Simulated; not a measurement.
# The band structure of AgCl

Chlorargyrite (AgCl) in the cubic space group Fm3̄m, with a = 5.549 Å. The bands below were computed with r²SCAN and spin–orbit coupling (a plane-wave cutoff of 500 eV and 8 × 8 × 8 k-points). Dots are the computed points. Zero is the top of the valence band.

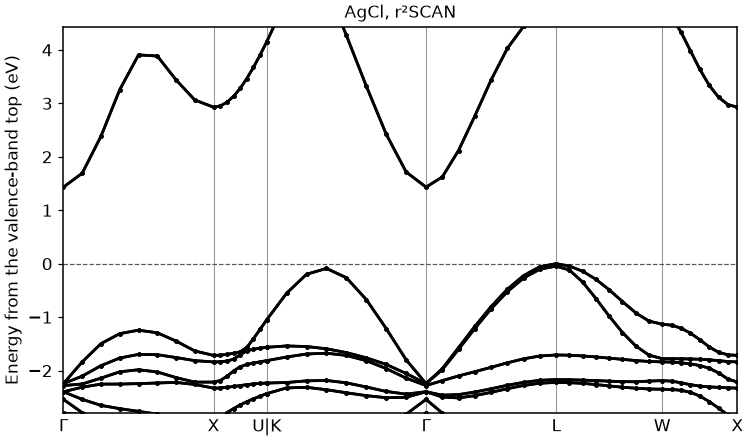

**Where on the path does the valence band peak?** At L.

**Where is the bottom of the conduction band?** At Γ.

**Is the gap on this path direct, and how large is it?** Indirect, 1.43 eV; the smallest vertical gap is 3.51 eV.

Wall times of the underlying runs (r2SCAN, spin-orbit, AgCl, 2 atoms, k-mesh 8×8×8, cutoff 500 eV), all on 4 threads of Intel Xeon 6975P-C (Granite Rapids), shared host:

| run | dense mesh | wall time |
| --- | --- | --- |
| SCF | – | 5.1 s |
| SCF, dense-mesh levels and bands, from a saved state | 16×16×16 | 17 s |
